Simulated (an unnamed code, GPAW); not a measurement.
# CaI2 (model structure) sheet: optical absorption, part 2 of 2

A sheet has no bulk dielectric constant, so the results for CaI2 (model structure) are given per area. The structure is a model built here, which may or may not match a known phase. The cell is first relaxed with the unnamed code.

GPAW 26.7.0; DFT, PBE, plane-wave PAW (GPAW data sets), scalar-relativistic, RPA, optical limit.

So far: Starting point; Relaxation.

## (3) Ground state

The self-consistent density comes first; it also tells whether there is a gap, which decides the occupations and the need for a Drude term.

This step: DFT, PBE, plane-wave PAW (GPAW data sets), scalar-relativistic, ground state (GPAW 26.7.0).

The cell differs from the one that the last finished run ended in (c 31.197 → 19.440 Å).

The input, gs.py:

```python
from ase import Atoms
from ase.dft.bandgap import bandgap
from gpaw import GPAW, PW, FermiDirac

atoms = Atoms(['I', 'I', 'Ca'],
              cell=[[4.540726583421, 0.000000003001, 0.000000000000],
                    [-2.270363294310, 3.932384571381, 0.000000000000],
                    [0.000000000000, 0.000000000000, 19.440000000000]],
              scaled_positions=[[0.000000000000, 0.000000000000, 0.590743119700],
                                [0.666666666667, 0.333333333333, 0.409256880300],
                                [0.333333333333, 0.666666666667, 0.500000000000]],
              pbc=[True, True, False])
atoms.calc = GPAW(mode=PW(450), xc='PBE', kpts={'size': (6, 6, 1), 'gamma': True},
                  occupations=FermiDirac(0.05), maxiter=150, txt='gs.txt')
print('energy (eV)', atoms.get_potential_energy())
print('Fermi level (eV)', atoms.calc.get_fermi_level())
print('valence electrons', atoms.calc.get_number_of_electrons())
print('gap (eV)', bandgap(atoms.calc, output=None)[0])
print('direct gap (eV)', bandgap(atoms.calc, direct=True, output=None)[0])
atoms.calc.write('gs.gpw')
```

Command:

```sh
> OMP_NUM_THREADS=1 python gs.py
```

Numbers of over 12 decimals in the logs are rounded to 6 here.

Log:

```text
__  _  _
 | _ |_)|_||  |
 |__||  | ||/\| - 26.7.0

Versions:
  Python: 3.12.14
  ASE:    3.29.0
  Numpy:  2.5.5
  Scipy:  1.18.1
  Libxc:  7.0.0

Input parameters:
  mode=PW(ecut=450.000000),
  kpts=MonkhorstPack(size=(6, 6, 1), gamma=True),
  maxiter=150,
  occupations=Occupations(name='fermi-dirac', width=0.05, fixmagmom=False),
  xc=XC(name='PBE')

Diagonalizing LCAO Hamiltonian
Converting LCAO to pw mode

       I
         Ca

             I

Atoms  # Å, Bohr magnetons
|   | symbol |         x |        y |         z |    initial magnetic moments |
| 0 |      I |  0.000000 | 0.000000 | 11.484046 | ( 0.0000,  0.0000,  0.0000) |
| 1 |      I |  2.270363 | 1.310795 |  7.955954 | ( 0.0000,  0.0000,  0.0000) |
| 2 |     Ca | -0.000000 | 2.621590 |  9.720000 | ( 0.0000,  0.0000,  0.0000) |

Unit cell  # Å
| periodic |         x |        y |         z |   lengths |     angles |
|      yes |  4.540727 | 0.000000 |  0.000000 |  4.540727 |  90.000000 |
|      yes | -2.270363 | 3.932385 |  0.000000 |  4.540727 |  90.000000 |
|       no |  0.000000 | 0.000000 | 19.440000 | 19.440000 | 120.000000 |

Number of symmetries: 6
Symmetry operations  # r_c * U_cc + t_c -> r_c
|   | kind |            matrix            |
| 0 |  σ   |  1, 1, 0,  0,-1, 0,  0, 0, 1 |
| 1 |  E   |  1, 0, 0,  0, 1, 0,  0, 0, 1 |
| 2 |  C3  |  0, 1, 0, -1,-1, 0,  0, 0, 1 |
| 3 |  σ   |  0,-1, 0, -1, 0, 0,  0, 0, 1 |
| 4 |  σ   | -1, 0, 0,  1, 1, 0,  0, 0, 1 |
| 5 |  C3  | -1,-1, 0,  1, 0, 0,  0, 0, 1 |

BZ-sampling:
  Number of BZ points: 36
  Number of IBZ points: 7

  Monkhorst-Pack size: [6, 6, 1]
  Monkhorst-Pack shift: [0.083333, 0.083333, 0.0]

K-points  # in reciprocal-cell coordinates
|   |                                coordinates |     weight |
| 0 | (  0.00000000,   0.00000000,   0.00000000) | 0.02777778 |
| 1 | (  0.16666667,   0.00000000,   0.00000000) | 0.16666667 |
| 2 | (  0.33333333,  -0.16666667,   0.00000000) | 0.16666667 |
| 3 | (  0.33333333,   0.00000000,   0.00000000) | 0.16666667 |
| 4 | (  0.33333333,   0.33333333,   0.00000000) | 0.05555556 |
| 5 | (  0.50000000,   0.33333333,   0.00000000) | 0.33333333 |
| 6 | (  0.50000000,   0.50000000,   0.00000000) | 0.08333333 |

Plane wave coefficients: 7542
Cutoff: 450.000000 eV

Spin-components: 1 (collinear spins)
Bands:           13
Projectors:      15
Spin-degeneracy: 2
Datatype:        complex128

Parallelization:
  kpt:    1
  domain: 1
  band:   1

Density:
  Valence electrons: 24.0
  Components: 1
  Grid points: [24 24 96]
  Charge: 0.0  # |e|

Potential:
  Grid points: [24 24 96]

species:
  I:
    name:    Iodine
    id:
    Z:       53.0
    valence: 7
    core:    46
    charge:  0.0  # [|e|]
    compensation charges:
      type: gauss
      rc: 0.37  # [Å]
      lmax: 2
    cutoffs:
      filter: 2.06  # [Å]
      core: 2.90  # [Å]
    projectors
    | kind |    occ | energy [eV] | rcut [Å] |
    |   5s |  2.000 |     -17.382 |    1.164 |
    |   5p |  5.000 |      -7.088 |    1.164 |
    |    s |        |       9.829 |    1.164 |
    |    p |        |      20.123 |    1.164 |
    |    d |        |       0.000 |    1.164 |

    Using partial waves for I as LCAO basis

  Ca:
    name:    Calcium
    id:
    Z:       20.0
    valence: 10
    core:    10
    charge:  0.0  # [|e|]
    compensation charges:
      type: gauss
      rc: 0.37  # [Å]
      lmax: 2
    cutoffs:
      filter: 2.10  # [Å]
      core: 1.17  # [Å]
    projectors
    | kind |    occ | energy [eV] | rcut [Å] |
    |   3s |  2.000 |     -47.086 |    1.175 |
    |   4s |  2.000 |      -3.766 |    1.175 |
    |   3p |  6.000 |     -28.008 |    1.154 |
    |    p |        |      -0.797 |    1.154 |
    |    d |        |       0.000 |    0.937 |

    Using partial waves for Ca as LCAO basis

Reference energy: -405592.460565  # eV

eigensolver:
  PPCG
  Converge bands: occupied
  niter=2

density mixing:
  MSR1-Mixer
  Pratt-step length: 0.05
  Maximum mixing coefficient: 0.75
  Old densities: 10
  SVD Regularization: 0.005
  Good broyden scale: 1.0
  Trust region scale: 1.0
  Backstep threshold: 4.0
  History deletion threshold: 6.0
  Fourier metric: weight=20.0, sigma=0.015

occupation numbers:
  Fermi-Dirac:
    width: 0.0500  # eV

poisson solver:
  ecut: 3600.000000  # eV

xc functional:
  name: PBE with 2 nearest neighbor stencil

convergence criteria:
- Maximum [total energy] change in last 3 cyles: 0.0005 eV / valence electron
- Maximum integral of absolute [dens]ity change: 0.0001 electrons / valence electron
- Maximum integral of absolute [eigenst]ate change: 4e-08 eV^2 / valence electron
maximum number of iterations: 150

SCF iterations
|iter     |      energy | eigst |  dens |
|iter:   1||   -9.768880 | -0.10 |       |
|iter:   2||   -9.906687 | -1.09 | -1.35 |
|iter:   3||   -9.967544 | -1.92 | -1.38 |
|iter:   4||   -9.974245 | -2.71 | -1.52 |
|iter:   5||   -9.974476c| -3.65 | -1.78 |
|iter:   6||   -9.966499c| -3.48 | -1.94 |
|iter:   7||   -9.963969c| -3.87 | -2.23 |
|iter:   8||   -9.963609c| -4.36 | -2.62 |
|iter:   9||   -9.963620c| -5.30 | -3.58 |
|iter:  10||   -9.963621c| -6.56 | -4.05c|
|iter:  11||   -9.963620c| -7.45c| -4.45c|

Converged in 11 steps
Energy contributions relative to reference atoms: (reference = -405592.460565)

Energy contributions:
  Kinetic:          14.403143
  Coulomb:         -12.956737
  Zero:             -0.553786
  External:          0.000000
  Xc:              -10.856241
  Entropy:          -0.000000
  Spinorbit:         0.000000
  ----------------------------
  Free energy:      -9.963620
  Extrapolated:     -9.963620

dipole moment: (-11.422332, -19.064413, 0.000172)  # |e|*Ang

Fermi level: -1.355
Eigenvalues  # (at kpt = [0.000, 0.000, 0.000])
| band index |      eig [eV] | occ [0-2] |
|          0 |       -43.501 |     2.000 |
|        ... |               |           |
|          4 |       -14.841 |     2.000 |
|          5 |       -14.530 |     2.000 |
|          6 |        -5.672 |     2.000 |
|          7 |        -4.440 |     2.000 |
|          8 |        -4.440 |     2.000 |
|          9 |        -4.119 |     2.000 |
|         10 |        -3.820 |     2.000 |
|         11 |        -3.820 |     2.000 |
|         12 |         0.700 |     0.000 |

Gap: 3.930 eV
Transition (v -> c):
  (s=0, k=0, n=11, [0.00, 0.00, 0.00]) -> (s=0, k=6, n=12, [0.50, 0.50, 0.00])
Direct/indirect transitions are different
Direct gap: 4.412 eV
Transition at: (s=0, k=3, n=11, [0.33, 0.00, 0.00])
vacuum-level: 2.927  # V

--- standard output ---
energy (eV) -9.963620
Fermi level (eV) -1.354734
valence electrons 24.0
gap (eV) 3.929750
direct gap (eV) 4.411764
```

Numbers from this step:

```
energy                 : -9.964 eV
Fermi energy           : -1.355 eV
gap on the k-mesh      : 3.930 eV
direct gap on the mesh : 4.412 eV
electrons              : 24
```

There is a gap, 3.93 eV on this mesh (points off the mesh can give less), so no carriers' term is needed.

## (4) Bands for the response

The response needs many more empty bands than the density does.

This step: DFT, PBE, plane-wave PAW (GPAW data sets), scalar-relativistic, bands at fixed density (GPAW 26.7.0).

The input, nscf.py:

```python
from ase.dft.bandgap import bandgap
from gpaw import GPAW, FermiDirac

calc = GPAW('gs.gpw').fixed_density(kpts={'size': (18, 18, 1), 'gamma': True}, nbands=67, convergence={'bands': 61},
                                    occupations=FermiDirac(0.001), txt='nscf.txt')
print('gap (eV)', bandgap(calc, output=None)[0])
print('direct gap (eV)', bandgap(calc, direct=True, output=None)[0])
print('top band over the Fermi level (eV)', min(calc.get_eigenvalues(kpt=k)[60] for k in range(len(calc.get_ibz_k_points()))) - calc.get_fermi_level())
calc.write('full.gpw', mode='all')
```

Command:

```sh
> OMP_NUM_THREADS=1 python nscf.py
```

Log:

```text
Diagonalizing LCAO Hamiltonian
Converting LCAO to pw mode
convergence criteria:
- Maximum integral of absolute [eigenst]ate change: 4e-08 eV^2 / valence electron
maximum number of iterations: 150

SCF iterations
|iter     |      energy | eigst |  dens |
|iter:   1||             | +3.70 |       |
|iter:   2||             | +2.29 |       |
|iter:   3||             | +1.21 |       |
|iter:   4||             | -0.12 |       |
|iter:   5||             | -1.16 |       |
|iter:   6||             | -1.94 |       |
|iter:   7||             | -2.54 |       |
|iter:   8||             | -3.18 |       |
|iter:   9||             | -3.80 |       |
|iter:  10||             | -4.49 |       |
|iter:  11||             | -5.15 |       |
|iter:  12||             | -5.82 |       |
|iter:  13||             | -6.42 |       |
|iter:  14||             | -6.96 |       |
|iter:  15||             | -7.35 |       |
|iter:  16||             | -7.57c|       |
SCF steps: 16
  __  _  _
 | _ |_)|_||  |
 |__||  | ||/\| - 26.7.0

Versions:
  Python: 3.12.14
  ASE:    3.29.0
  Numpy:  2.5.5
  Scipy:  1.18.1
  Libxc:  7.0.0

Input parameters:
  mode=PW(ecut=450.000000),
  convergence={'bands': 61},
  gpts=array([24, 24, 96]),
  kpts=MonkhorstPack(size=(18, 18, 1), gamma=True),
  maxiter=150,
  nbands=67,
  occupations=Occupations(name='fermi-dirac', width=0.001, fixmagmom=False),
  parallel={},
  xc=XC(name='PBE')

--- standard output ---
gap (eV) 3.929555
direct gap (eV) 4.411636
top band over the Fermi level (eV) 15.041869
```

## (5) Dielectric function, RPA

Transitions between filled and empty bands, summed over the zone, give the optical response, so mesh, band count and broadening shape it.

The induced potential is part of this response.

This step: DFT, PBE, plane-wave PAW (GPAW data sets), scalar-relativistic, RPA, optical limit (GPAW 26.7.0).

The input, df.py:

```python
from gpaw.response.df import DielectricFunction

df = DielectricFunction('full.gpw', frequencies={'type': 'nonlinear', 'domega0': 0.03, 'omega2': 8},
                        ecut=50,
                        eta=0.2,
                        nbands=61,
                        truncation='2D',
                        txt='df.txt')
for direction in ['x', 'z']:
    df.get_polarizability(xc='RPA', direction=direction, filename=f'df_{direction}.csv')
```

Command:

```sh
> OMP_NUM_THREADS=1 python df.py
```

Log:

```text
Using integrator: PointIntegrator
NonLinearFrequencyDescriptor(from 0.000 to 59.487 eV, 487 points)
Nonperiodic BCs:  [False False  True]
Using integrator: PointIntegrator
NonLinearFrequencyDescriptor(from 0.000 to 59.487 eV, 487 points)
Nonperiodic BCs:  [False False  True]

Calculating chi0 body with:
    Ground state adapter containing:
    Number of spins: 1
    Number of kpoints: 324
    Number of irreducible kpoints: 37
    Number of completely occupied states: 12
    Number of partially occupied states: 12

    Linear response parametrization:
    q_c: [0.0, 0.0, 0.0]
    Number of frequency points: 487
    Planewave cutoff: 50.0
    Number of bands: 61
    Number of planewaves: 305
    Broadening (eta): 0.2

Integrating chi0 body.

Symmetries of q_c:
    Direct symmetries (Uq -> q): 6
    Indirect symmetries (TUq -> q): 6
In total 12 allowed symmetries.

37 groups of equivalent kpoints. 88.580247% reduction.

Integral kind: spectral function

Calculating chi0 optical extensions with:
    Ground state adapter containing:
    Number of spins: 1
    Number of kpoints: 324
    Number of irreducible kpoints: 37
    Number of completely occupied states: 12
    Number of partially occupied states: 12

    Linear response parametrization:
    Number of frequency points: 487
    Planewave cutoff: 50.0
    Number of bands: 61
    Number of planewaves: 305
    Broadening (eta): 0.2
Integrating chi0 head and wings.

Symmetries of q_c:
    Direct symmetries (Uq -> q): 6
    Indirect symmetries (TUq -> q): 6
In total 12 allowed symmetries.

37 groups of equivalent kpoints. 88.580247% reduction.

Integral kind: spectral function wings
```

This step gave:

| Quantity | Value |
| --- | --- |
| static polarisability along x | 1.338 Å |
| strongest absorbance peak | 6.990 eV |
| peak absorbance | 10.29 % |

The absorbance of the free sheet, E ∥ x has structure finer than the step of the table below, so its rows give means over 1 eV, whole bins alone (the curve runs from 0 to 15.0 eV). Peaks (eV: height): 7.0: 10.3, 10.2: 7.74.

Values under the direct gap are tails of Lorentzian lines. Absorbance of the free sheet, E ∥ x against photon energy; means over each step:

| photon energy (eV) | absorbance of the free sheet, E ∥ x (%) |
| --- | --- |
| 1 | 0.00891 |
| 2 | 0.0416 |
| 3 | 0.148 |
| 4 | 1.10 |
| 5 | 5.44 |
| 6 | 7.81 |
| 7 | 9.84 |
| 8 | 7.39 |
| 9 | 6.07 |
| 10 | 7.19 |
| 11 | 6.49 |
| 12 | 4.55 |
| 13 | 4.06 |
| 14 | 3.91 |

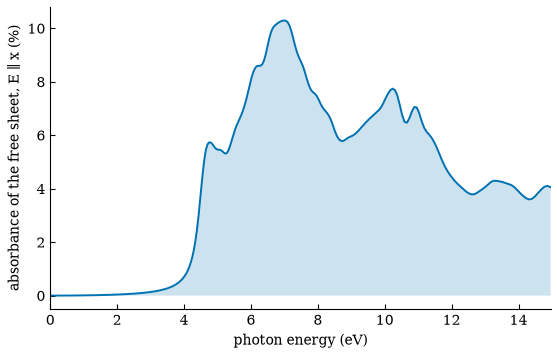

Absorbance of the free sheet, E ∥ x, plotted against photon energy.

Values under the direct gap are tails of Lorentzian lines. Table of Im polarisability per area by photon energy; read off at these points:

| photon energy (eV) | E ∥ x (Å) | E ∥ z (Å) |
| --- | --- | --- |
| 0.0 | 0 | 0 |
| 1.0 | 0.0126 | 8.7e-4 |
| 2.0 | 0.0308 | 0.00187 |
| 3.0 | 0.0712 | 0.00325 |
| 4.0 | 0.280 | 0.00597 |
| 4.7 | 2.01 | 0.0141 |
| 5.0 | 1.82 | 0.0205 |
| 6.0 | 2.31 | 0.0636 |
| 6.7 | 2.64 | 0.0704 |
| 7.0 | 2.58 | 0.0885 |
| 8.0 | 1.57 | 0.150 |
| 9.0 | 1.11 | 0.237 |
| 10.0 | 1.24 | 0.194 |
| 11.0 | 1.06 | 0.257 |
| 12.0 | 0.608 | 0.477 |
| 13.0 | 0.512 | 0.526 |
| 14.0 | 0.455 | 0.519 |

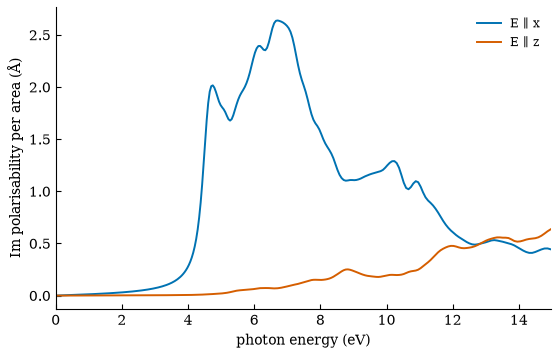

Im polarisability per area, plotted against photon energy.

Table of Re polarisability per area by photon energy:

| photon energy (eV) | E ∥ x (Å) | E ∥ z (Å) |
| --- | --- | --- |
| 0 | 1.34 | 0.378 |
| 1 | 1.37 | 0.381 |
| 2 | 1.47 | 0.387 |
| 3 | 1.71 | 0.400 |
| 4 | 2.36 | 0.422 |
| 5 | 1.77 | 0.459 |
| 6 | 1.48 | 0.481 |
| 7 | 0.181 | 0.515 |
| 8 | -0.425 | 0.517 |
| 9 | -0.190 | 0.463 |
| 10 | -0.200 | 0.514 |
| 11 | -0.552 | 0.613 |
| 12 | -0.557 | 0.522 |
| 13 | -0.337 | 0.482 |
| 14 | -0.359 | 0.372 |

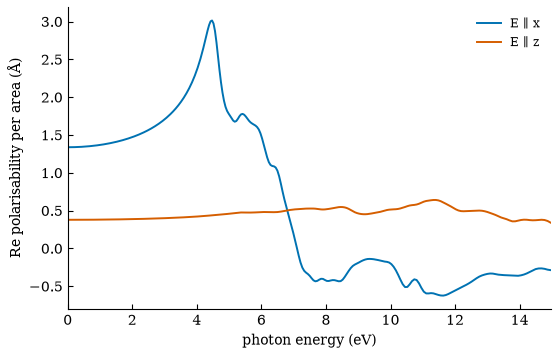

Re polarisability per area, plotted against photon energy.

## (6) Summary of results

| Property | Result |
| --- | --- |
| static polarisability along x | 1.34 Å |
| strongest absorbance peak | 6.99 eV |
| peak absorbance | 10.3 % |

At this level (PBE, RPA) the CaI2 sheet has a static in-plane polarisability of 1.34 Å and absorbs 0.1 % of green light at normal incidence. In the base run the highest peak of the absorbance is 10.3 % of normally incident light, at 6.99 eV (E ∥ x, up to 15 eV). On the mesh the gap is 3.93 eV and the least direct gap 4.41 eV, so on this mesh the band edges lie at different points. Excitons and phonon-assisted transitions are missing; PBE gaps are as a rule too small, which pulls the onset down and the polarisability up. Spin-orbit coupling is left out although heavy atoms are present. The sum runs over mesh points, so small or evenly spaced maxima can still be ripples of the mesh. The curves end at 15 eV, about where the summed bands run out. GPAW gives the polarisability directly, with the Coulomb interaction cut off across the sheet.

[Machine, clock and banner lines and Python warnings are left out of the logs.]

[Logs are printed without paths, hosts, clocks, repeated set-up lines and the standing remarks that a program may print on its own settings, such as how far it seeks lower states.]

[Hosts, paths, dates, database ids (printed as entryN), source tags and the programs' standing remarks are cut or masked in the printed files.]
